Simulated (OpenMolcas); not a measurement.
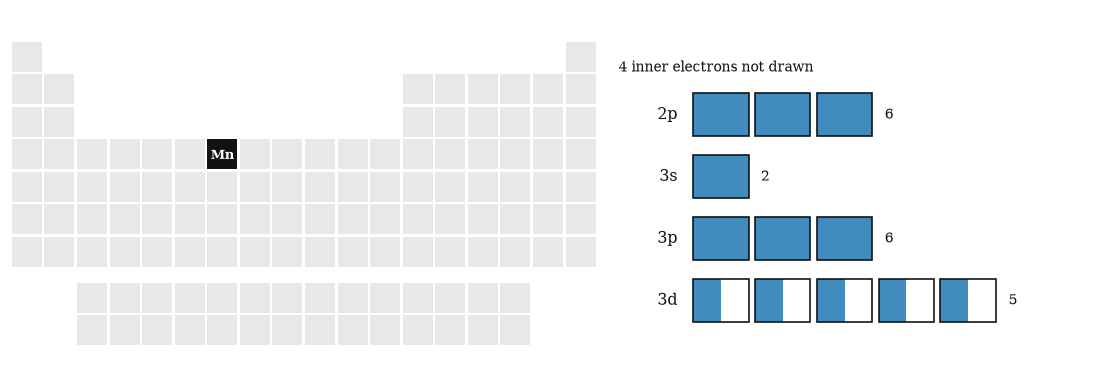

Left, the place of manganese in the periodic table; right, the outer shells of the leading configuration of the lowest level: a box for each of the 2l + 1 orbitals, shaded by the share of the shell that is filled, with the electron count at the right.

Mn²⁺: multiconfigurational calculation (part 1 of 2)

- system: Mn²⁺, among 6 point charges of −2 e at 1.78 Å, trigonal prism (D3h), whose field is part of the energies.
- method: state-averaged CASSCF, active space 5 electrons in the shell 3d, basis ANO-RCC-VDZP, DKH2 scalar Hamiltonian, spin-orbit coupling by RASSI with atomic mean-field integrals (OpenMolcas)

## Input
```
&GATEWAY
Coord
1

Mn 0.0 0.0 0.0
Basis=ANO-RCC-VDZP
Group=NoSym
NoMove
AngMom=0.0 0.0 0.0
AMFI
XField
6 Angstrom 0
1.345419 0.000000 1.165439 -2.000000
-0.672710 1.165167 1.165439 -2.000000
-0.672710 -1.165167 1.165439 -2.000000
1.345419 0.000000 -1.165439 -2.000000
-0.672710 1.165167 -1.165439 -2.000000
-0.672710 -1.165167 -1.165439 -2.000000
&SEWARD
&RASSCF
FileOrb=start.orb
Symmetry=1
Spin=6
nActEl=5 0 0
Inactive=9
Ras2=5
CIRoot=1 1 1
SDav=1
CIMx=300
Iter=120 100
PrWF=0.3
OrbListing=Nothing
MaxOrb=0
SupSym
1
10 10 11 12 13 14 23 24 25 26 27
>>> COPY $Project.JobIph JOB001
&RASSCF
FileOrb=start.orb
Symmetry=1
Spin=4
nActEl=5 0 0
Inactive=9
Ras2=5
CIRoot=24 24 1
SDav=24
CIMx=300
Iter=120 100
PrWF=0.3
OrbListing=Nothing
MaxOrb=0
SupSym
1
10 10 11 12 13 14 23 24 25 26 27
>>> COPY $Project.JobIph JOB002
&RASSCF
FileOrb=start.orb
Symmetry=1
Spin=2
nActEl=5 0 0
Inactive=9
Ras2=5
CIRoot=75 75 1
SDav=75
CIMx=300
Iter=120 100
PrWF=0.3
OrbListing=Nothing
MaxOrb=0
SupSym
1
10 10 11 12 13 14 23 24 25 26 27
>>> COPY $Project.JobIph JOB003
&RASSI
NrOfJobIphs=3 1 24 75
1
1 2 3 4 5 6 7 8 9 10 11 12 13 14 15 16 17 18 19 20 21 22 23 24
1 2 3 4 5 6 7 8 9 10 11 12 13 14 15 16 17 18 19 20 21 22 23 24 25 26 27
28 29 30 31 32 33 34 35 36 37 38 39 40 41 42 43 44 45 46 47 48 49 50 51
52 53 54 55 56 57 58 59 60 61 62 63 64 65 66 67 68 69 70 71 72 73 74 75
IphNames
JOB001
JOB002
JOB003
EJob
SpinOrbit
DIPRint=1.0
SOCoupling=1000.0
Subsets=2
Property=9
'ANGMOM' 1 'ANGMOM' 2 'ANGMOM' 3 'MLTPL  1' 1 'MLTPL  1' 2 'MLTPL  1' 3
'AMFI' 1 'AMFI' 2 'AMFI' 3
SOProperty=3
'ANGMOM' 1 'ANGMOM' 2 'ANGMOM' 3
```

The file start.orb holds starting orbitals from an earlier step. A driver script formed the levels outside the program, from RASSI's spin-orbit matrix and the active-space energies, averaged over the components of each term or state.

Hardware: 1 thread of Arm Neoverse N1, 24 GiB of memory available, shared host.

Command:
```bash
OMP_NUM_THREADS=1 MOLCAS_MEM=1689 MOLCAS_PROJECT=a pymolcas a.inp > a.log  # once for each step of the input, in one work folder
```

## The program's output (extracts)
```
--- SEWARD ---
Basis set label: MN.ANO-RCC...5S4P2D1F.

      Electronic valence basis set:
      ------------------
      Associated Effective Charge  25.000000 au
      Associated Actual Charge     25.000000 au
      Nuclear Model: Point charge

      Shell  nPrim  nBasis  Cartesian Spherical Contaminant
         s      21       5        X
         p      15       4        X
         d      10       2                 X
         f       6       1                 X
                  Relativistic Douglas-Kroll-Hess integrals:
                    - DKH order of Hamiltonian: 2
                    - DKH order of Properties : 0
                  Atomic mean-field integrals
--- RASSCF ---
Wave function specifications:
      -----------------------------

      Number of closed shell electrons          18
      Number of electrons in active shells       5
      Max number of holes in RAS1 space          0
      Max nr of electrons in RAS3 space          0
      Number of inactive orbitals                9
      Number of active orbitals                  5
      Number of secondary orbitals              20
      Spin quantum number                      2.5
      State symmetry                             1
Orbital specifications:
      -----------------------

      Symmetry species                           1
                                                 a
      Frozen orbitals                            0
      Inactive orbitals                          9
      Active orbitals                            5
      RAS1 orbitals                              0
      RAS2 orbitals                              5
      RAS3 orbitals                              0
      Secondary orbitals                        20
      Deleted orbitals                           0
      Number of basis functions                 34
      Number of CSFs                             1
      Number of root(s) required                 1
      Iter CI   SX   CI       RASSCF       Energy    max ROT     max BLB   max BLB  Level Ln srch  Step   QN
          iter iter root      energy       change     param      element    value   shift minimum  type update
 Nr of preliminary CI iterations:   1
      Total energies have been shifted. Add                -1000.00 au
        1   1    6    1  -163.73748349    0.00E+00  -9.16E-02   13  26 1  1.11E-01*  0.00   0.00    SX    NO
        2   1    6    1  -163.74823676   -1.08E-02* -5.86E-02    8  21 1  1.10E-01*  0.00   0.00    SX    NO
        3   1    6    1  -163.74943165   -1.19E-03* -4.79E-02    9  22 1 -9.44E-02*  0.00   0.00    SX    NO
        4   1    6    1  -163.75139120   -1.96E-03* -4.46E-02    8  21 1  8.58E-02*  0.00   0.00    SX    NO
        5   1    6    1  -163.75198850   -5.97E-04* -1.98E-02    9  22 1 -7.85E-02*  0.00   0.51    LS   YES
        6   1    5    1  -163.75776078   -5.77E-03*  2.16E-03    9  22 1 -5.26E-03*  0.00   1.09    QN   YES
        7   1    4    1  -163.75780551   -4.47E-05*  8.14E-05    8  21 1  4.51E-04*  0.00   0.96    QN   YES
        8   1    3    1  -163.75780561   -1.00E-07* -8.24E-06    8  21 1  3.96E-05   0.00   1.06    QN   YES
        9   1    3    1  -163.75780561   -1.08E-09  -1.33E-06    8  18 1 -2.01E-06   0.00   1.09    QN   YES
      Convergence after  9 iterations
       10   1    3    1  -163.75780561   -1.57E-11  -1.33E-06    9  22 1 -1.82E-07   0.00   1.09    QN   YES
      Natural orbitals and occupation numbers for root  1
      sym 1:   1.000000   1.000000   1.000000   1.000000   1.000000
::    RASSCF root number  1 Total energy:  -1163.75780561
--- RASSCF ---
Wave function specifications:
      -----------------------------

      Number of closed shell electrons          18
      Number of electrons in active shells       5
      Max number of holes in RAS1 space          0
      Max nr of electrons in RAS3 space          0
      Number of inactive orbitals                9
      Number of active orbitals                  5
      Number of secondary orbitals              20
      Spin quantum number                      1.5
      State symmetry                             1
Orbital specifications:
      -----------------------

      Symmetry species                           1
                                                 a
      Frozen orbitals                            0
      Inactive orbitals                          9
      Active orbitals                            5
      RAS1 orbitals                              0
      RAS2 orbitals                              5
      RAS3 orbitals                              0
      Secondary orbitals                        20
      Deleted orbitals                           0
      Number of basis functions                 34
      Number of CSFs                            24
      Number of root(s) required                24
      Iter CI   SX   CI       RASSCF       Energy    max ROT     max BLB   max BLB  Level Ln srch  Step   QN
          iter iter root      energy       change     param      element    value   shift minimum  type update
 Nr of preliminary CI iterations:   1
      Total energies have been shifted. Add                -1000.00 au
        1   1    3    0  -163.57534111    0.00E+00  -2.15E-02   13  26 1 -2.45E-02*  0.00   0.00    SX    NO
        2   1    6    0  -163.57610445   -7.63E-04* -1.57E-02    7  21 1 -3.52E-02*  0.00   0.00    SX    NO
        3   1    6    0  -163.57623966   -1.35E-04*  1.56E-02    9  22 1  2.78E-02*  0.00   0.00    SX    NO
        4   1    6    0  -163.57631083   -7.12E-05*  1.45E-02    9  22 1 -2.71E-02*  0.00   0.00    SX    NO
        5   1    6    0  -163.57640140   -9.06E-05*  6.81E-03    9  22 1  2.53E-02*  0.00   0.52    LS   YES
        6   1    5    0  -163.57698946   -5.88E-04*  1.92E-04    9  22 1  8.06E-04*  0.00   1.03    QN   YES
        7   1    4    0  -163.57698996   -5.04E-07*  1.87E-06    9  22 1  1.36E-05   0.00   1.01    QN   YES
        8   1    2    0  -163.57698996   -7.05E-11  -1.78E-07    9  22 1  7.55E-07   0.00   1.02    QN   YES
      Convergence after  8 iterations
        9   1    2    0  -163.57698996    1.36E-12  -1.78E-07   12  25 1  4.78E-08   0.00   1.02    QN   YES
      Natural orbitals and occupation numbers for root  1
      sym 1:   1.263992   0.736008   1.706451   0.294483   0.999067
      Natural orbitals and occupation numbers for root  2
      sym 1:   1.263997   0.294488   1.706445   0.736003   0.999067
      Natural orbitals and occupation numbers for root  3
      sym 1:   1.365283   0.634717   1.000000   0.634723   1.365277
::    RASSCF root number  1 Total energy:  -1163.63926907
::    RASSCF root number  2 Total energy:  -1163.63926907
::    RASSCF root number  3 Total energy:  -1163.63592807
::    RASSCF root number  4 Total energy:  -1163.63592807
::    RASSCF root number  5 Total energy:  -1163.61924630
::    RASSCF root number  6 Total energy:  -1163.61924629
::    RASSCF root number  7 Total energy:  -1163.61779432
::    RASSCF root number  8 Total energy:  -1163.61779432
::    RASSCF root number  9 Total energy:  -1163.61540634
::    RASSCF root number 10 Total energy:  -1163.60437609
::    RASSCF root number 11 Total energy:  -1163.60437606
::    RASSCF root number 12 Total energy:  -1163.59562488
::    RASSCF root number 13 Total energy:  -1163.58477108
::    RASSCF root number 14 Total energy:  -1163.58477107
::    RASSCF root number 15 Total energy:  -1163.58303591
::    RASSCF root number 16 Total energy:  -1163.56420592
::    RASSCF root number 17 Total energy:  -1163.56420590
::    RASSCF root number 18 Total energy:  -1163.51579459
::    RASSCF root number 19 Total energy:  -1163.51579458
::    RASSCF root number 20 Total energy:  -1163.51358988
::    RASSCF root number 21 Total energy:  -1163.49484964
::    RASSCF root number 22 Total energy:  -1163.49484964
::    RASSCF root number 23 Total energy:  -1163.49381602
::    RASSCF root number 24 Total energy:  -1163.49381598
--- RASSCF ---
Wave function specifications:
      -----------------------------

      Number of closed shell electrons          18
      Number of electrons in active shells       5
      Max number of holes in RAS1 space          0
      Max nr of electrons in RAS3 space          0
      Number of inactive orbitals                9
      Number of active orbitals                  5
      Number of secondary orbitals              20
      Spin quantum number                      0.5
      State symmetry                             1
Orbital specifications:
      -----------------------

      Symmetry species                           1
                                                 a
      Frozen orbitals                            0
      Inactive orbitals                          9
      Active orbitals                            5
      RAS1 orbitals                              0
      RAS2 orbitals                              5
      RAS3 orbitals                              0
      Secondary orbitals                        20
      Deleted orbitals                           0
      Number of basis functions                 34
      Number of CSFs                            75
      Number of root(s) required                75
      Iter CI   SX   CI       RASSCF       Energy    max ROT     max BLB   max BLB  Level Ln srch  Step   QN
          iter iter root      energy       change     param      element    value   shift minimum  type update
 Nr of preliminary CI iterations:   1
      Total energies have been shifted. Add                -1000.00 au
        1   1    4    0  -163.46947989    0.00E+00   1.25E-02   13  26 1 -1.38E-02*  0.00   0.00    SX    NO
        2   1    6    0  -163.46974457   -2.65E-04* -9.45E-03    7  21 1 -2.09E-02*  0.00   0.00    SX    NO
        3   1    6    0  -163.46978411   -3.95E-05*  9.42E-03    9  22 1  1.67E-02*  0.00   0.00    SX    NO
        4   1    6    0  -163.46980760   -2.35E-05*  8.87E-03    9  22 1 -1.64E-02*  0.00   0.00    SX    NO
        5   1    6    0  -163.46983450   -2.69E-05*  4.24E-03    9  22 1  1.55E-02*  0.00   0.51    LS   YES
        6   1    4    0  -163.47005740   -2.23E-04*  7.61E-05    9  22 1  2.85E-04*  0.00   1.02    QN   YES
        7   1    3    0  -163.47005747   -7.35E-08* -1.12E-06    6  15 1  2.38E-06   0.00   1.01    QN   YES
        8   1    2    0  -163.47005747   -1.27E-11  -1.14E-07    8  17 1  5.11E-07   0.00   1.09    QN   YES
      Convergence after  8 iterations
        9   1    2    0  -163.47005747   -6.82E-13  -1.14E-07    8  17 1  2.19E-08   0.00   1.09    QN   YES
      Natural orbitals and occupation numbers for root  1
      sym 1:   0.969408   0.141937   1.900978   0.141937   1.845741
      Natural orbitals and occupation numbers for root  2
      sym 1:   1.845740   0.141937   1.900978   0.141937   0.969408
      Natural orbitals and occupation numbers for root  3
      sym 1:   1.250635   0.565618   1.367495   0.565615   1.250637
::    RASSCF root number  1 Total energy:  -1163.59135887
::    RASSCF root number  2 Total energy:  -1163.59135886
::    RASSCF root number  3 Total energy:  -1163.57726965
::    RASSCF root number  4 Total energy:  -1163.57726965
::    RASSCF root number  5 Total energy:  -1163.57258566
::    RASSCF root number  6 Total energy:  -1163.57258566
::    RASSCF root number  7 Total energy:  -1163.56762460
::    RASSCF root number  8 Total energy:  -1163.56535080
::    RASSCF root number  9 Total energy:  -1163.56535080
::    RASSCF root number 10 Total energy:  -1163.55829309
::    RASSCF root number 11 Total energy:  -1163.55829309
::    RASSCF root number 12 Total energy:  -1163.55427180
::    RASSCF root number 13 Total energy:  -1163.55427180
::    RASSCF root number 14 Total energy:  -1163.55399839
::    RASSCF root number 15 Total energy:  -1163.55399839
::    RASSCF root number 16 Total energy:  -1163.55121030
::    RASSCF root number 17 Total energy:  -1163.55121027
::    RASSCF root number 18 Total energy:  -1163.54243917
::    RASSCF root number 19 Total energy:  -1163.54243916
::    RASSCF root number 20 Total energy:  -1163.54201047
::    RASSCF root number 21 Total energy:  -1163.54201046
::    RASSCF root number 22 Total energy:  -1163.53053654
::    RASSCF root number 23 Total energy:  -1163.52821617
::    RASSCF root number 24 Total energy:  -1163.52514262
::    RASSCF root number 25 Total energy:  -1163.52514260
::    RASSCF root number 26 Total energy:  -1163.52309251
::    RASSCF root number 27 Total energy:  -1163.52059948
::    RASSCF root number 28 Total energy:  -1163.52059948
::    RASSCF root number 29 Total energy:  -1163.51656126
::    RASSCF root number 30 Total energy:  -1163.51143125
```

(Continued in part 2.) Outcome of the run: converged.

Run time: the OpenMolcas run behind this needed 39 s of wall time on one thread of Arm Neoverse N1. The machine was shared with other jobs.
